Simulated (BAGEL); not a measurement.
# CH4O (SMILES CO): B3LYP/def2-TZVP (density fitting with qzvpp-jkfit)

Aim: the energy change on altering one bond length of CH4O at B3LYP/def2-TZVP (density fitting with qzvpp-jkfit), from 2 runs. 

Program for the calculation: BAGEL 1.2.2.

16 further runs of the same task are left out: 16 set aside as unsound or not needed.

**Experimental background.**

From NIST CCCBDB, for the gas: dipole moment 1.7 D.

The runs below are set against these values where they give the same quantity.

## (1) Starting point

CH4O: 6 atoms, total charge 0, spin state singlet. As SMILES, `CO`. The shape is that of a PBE0-D4/def2-TZVP optimisation.

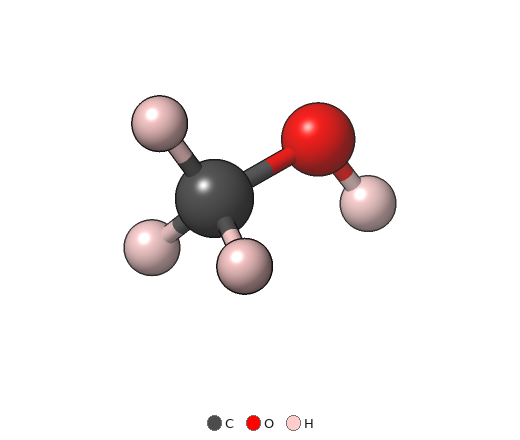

Viewed from a chosen angle; carbon dark grey, oxygen red, hydrogen pink.

## (2) The energy at B3LYP/def2-TZVP (density fitting with qzvpp-jkfit)

job.json reads:

```json
{ "bagel" : [

{
  "title" : "molecule",
  "basis" : "def2-tzvp.json",
  "df_basis" : "qzvpp-jkfit",
  "angstrom" : "true",
  "geometry" : [
    { "atom" : "C", "xyz" : [      -0.088400,      -0.207400,      -0.275700 ] },
    { "atom" : "O", "xyz" : [      -0.165000,       0.316500,       1.030100 ] },
    { "atom" : "H", "xyz" : [      -0.864700,      -0.968400,      -0.360900 ] },
    { "atom" : "H", "xyz" : [       0.878800,      -0.683600,      -0.479200 ] },
    { "atom" : "H", "xyz" : [      -0.272700,       0.554400,      -1.043400 ] },
    { "atom" : "H", "xyz" : [       0.512100,       0.988500,       1.129100 ] }
  ]
},

{ "title" : "ks", "xc_func" : "b3lyp" },

{ "title" : "print", "file" : "orbitals.molden", "orbitals" : "true" }

]}
```

The basis set def2-TZVP is read from a file made from the Basis Set Exchange's data (not shown).

Launch:

```
$ BAGEL_NUM_THREADS=1 BAGEL job.json > job.out
```

The program printed:

```text
* using 1 threads per process

  ===============================================================
  ===============================================================

  *** Geometry ***

  { "atom" : "C", "xyz" : [     -0.167052,     -0.391929,     -0.520997 ] },
  { "atom" : "O", "xyz" : [     -0.311805,      0.598098,      1.946607 ] },
  { "atom" : "H", "xyz" : [     -1.634046,     -1.830011,     -0.682002 ] },
  { "atom" : "H", "xyz" : [      1.660691,     -1.291817,     -0.905557 ] },
  { "atom" : "H", "xyz" : [     -0.515328,      1.047664,     -1.971740 ] },
  { "atom" : "H", "xyz" : [      0.967729,      1.867994,      2.133690 ] },

  Number of auxiliary basis functions:      224

  Since a DF basis is specified, we compute 2- and 3-index integrals:
    o Being stored without compression. Storage requirement is 0.013 GB

  Number of basis functions:       86
  Number of electrons      :       18

    * METHOD: MOLECULE                             0.05

  *** Kohn-Sham DFT ***

    * Removing 9177 points whose weight is below 1.00e-10
    * Grid points: 80259

  === Nuclear Repulsion ===
    40.4580026066

       - DIIS with orbital gradients will be used.

  === KS iteration (b3lyp / def2-tzvp.json) ===
      0        -93.85849949          0.19762299           0.15
      1        -94.42277785          0.14788275           0.15
      2        -95.88647142          0.23461410           0.15
      3       -110.62793164          0.14473362           0.15
      4       -113.49485281          0.10076693           0.15
      5       -114.55221515          0.07457400           0.15
      6       -115.10764232          0.05546598           0.15
      7       -115.55053542          0.03323781           0.15
      8       -115.77417240          0.00272318           0.15
      9       -115.77563843          0.00027878           0.15
     10       -115.77565047          0.00004210           0.15
     11       -115.77565081          0.00001224           0.15
     12       -115.77565083          0.00000678           0.15
     13       -115.77565084          0.00000057           0.15
     14       -115.77565084          0.00000012           0.15
     15       -115.77565084          0.00000002           0.15
     16       -115.77565084          0.00000001           0.15
     17       -115.77565084          0.00000001           0.15
    * SCF iteration converged.

    * Permanent dipole moment:
           (   -0.445264,    -0.211245,     0.440803) a.u.

    * METHOD: KS                                   3.01

    * METHOD: PRINT                                0.01

  ===============================================================
```

Wall time 3.3 s (1 thread of Arm Neoverse V2, shared host); peak memory 0.32 GiB.

## (3) The distorted shape at the same level

calc.json reads:

```json
{ "bagel" : [

{
  "title" : "molecule",
  "basis" : "def2-tzvp.json",
  "df_basis" : "qzvpp-jkfit",
  "angstrom" : true,
  "geometry" : [
    { "atom" : "C", "xyz" : [      -0.291520,      -0.408990,      -0.305399 ] },
    { "atom" : "O", "xyz" : [      -0.368120,       0.114910,       1.000401 ] },
    { "atom" : "H", "xyz" : [      -1.067820,      -1.169990,      -0.390599 ] },
    { "atom" : "H", "xyz" : [       0.675680,      -0.885190,      -0.508899 ] },
    { "atom" : "H", "xyz" : [      -0.475820,       0.352810,      -1.073099 ] },
    { "atom" : "H", "xyz" : [       0.512100,       0.988500,       1.129100 ] }
  ]
},

{
  "title" : "ks",
  "xc_func" : "b3lyp"
},

{
  "title" : "print",
  "file" : "orbitals.molden",
  "orbitals" : true
}

]}
```

The basis set def2-TZVP is read from a file made from the Basis Set Exchange's data (not shown).

Launch:

```
$ BAGEL_NUM_THREADS=1 BAGEL calc.json > calc.out
```

The program printed:

```text
* using 1 threads per process

  ===============================================================
  ===============================================================

  *** Geometry ***

  { "atom" : "C", "xyz" : [     -0.550893,     -0.772879,     -0.577120 ] },
  { "atom" : "O", "xyz" : [     -0.695646,      0.217148,      1.890484 ] },
  { "atom" : "H", "xyz" : [     -2.017887,     -2.210961,     -0.738125 ] },
  { "atom" : "H", "xyz" : [      1.276850,     -1.672767,     -0.961680 ] },
  { "atom" : "H", "xyz" : [     -0.899169,      0.666714,     -2.027863 ] },
  { "atom" : "H", "xyz" : [      0.967729,      1.867994,      2.133690 ] },

  Number of auxiliary basis functions:      224

  Since a DF basis is specified, we compute 2- and 3-index integrals:
    o Being stored without compression. Storage requirement is 0.013 GB

  Number of basis functions:       86
  Number of electrons      :       18

    * METHOD: MOLECULE                             0.05

  *** Kohn-Sham DFT ***

    * Removing 8833 points whose weight is below 1.00e-10
    * Grid points: 80603

  === Nuclear Repulsion ===
    39.2323084657

       - DIIS with orbital gradients will be used.

  === KS iteration (b3lyp / def2-tzvp.json) ===
      0        -93.55644182          0.19109086           0.16
      1        -95.17418298          0.14037314           0.16
      2        -97.61971215          0.25383938           0.16
      3       -108.91234165          0.16010618           0.16
      4       -111.86890806          0.12758231           0.16
      5       -113.25263227          0.10326897           0.16
      6       -114.06990671          0.08442062           0.16
      7       -112.02631274          0.10113432           0.16
      8       -115.60884514          0.02363298           0.16
      9       -115.72858062          0.00496534           0.16
     10       -115.73349181          0.00175077           0.16
     11       -115.73407464          0.00013681           0.16
     12       -115.73407795          0.00005725           0.16
     13       -115.73407860          0.00000936           0.16
     14       -115.73407861          0.00000091           0.16
     15       -115.73407861          0.00000017           0.16
     16       -115.73407861          0.00000003           0.16
     17       -115.73407861          0.00000002           0.16
     18       -115.73407861          0.00000001           0.16
    * SCF iteration converged.

    * Permanent dipole moment:
           (   -0.467414,    -0.231494,     0.441223) a.u.

    * METHOD: KS                                   3.34

    * METHOD: PRINT                                0.01

  ===============================================================
```

Wall time 3.6 s (1 thread of Arm Neoverse V2, shared host); peak memory 0.32 GiB.

## (4) Outcome

At B3LYP/def2-TZVP (density fitting with qzvpp-jkfit):

| quantity | value |
| --- | --- |
| first shape: total energy | -115.77565 Eh |
| first shape: dipole moment | 1.68 D |
| first shape: HOMO energy | -7.64 eV |
| first shape: LUMO energy | 0.70 eV |
| first shape: HOMO–LUMO gap | 8.34 eV |
| distorted shape: total energy | -115.73408 Eh |
| distorted shape: dipole moment | 1.74 D |
| distorted shape: HOMO energy | -7.46 eV |
| distorted shape: LUMO energy | -0.86 eV |
| distorted shape: HOMO–LUMO gap | 6.61 eV |
| energy change with the O2–H6 bond stretched from 0.959 to 1.247 Å | 1.131 eV |

**Reading.** With the O2–H6 bond stretched from 0.959 to 1.247 Å the energy rises by 1.13 eV (109 kJ/mol). The first shape isn't relaxed at this level, so the change isn't measured from a minimum. Experiment gives 1.70 D for the dipole moment (NIST CCCBDB), so the computed value is 0.02 D (1.1 %) too low.
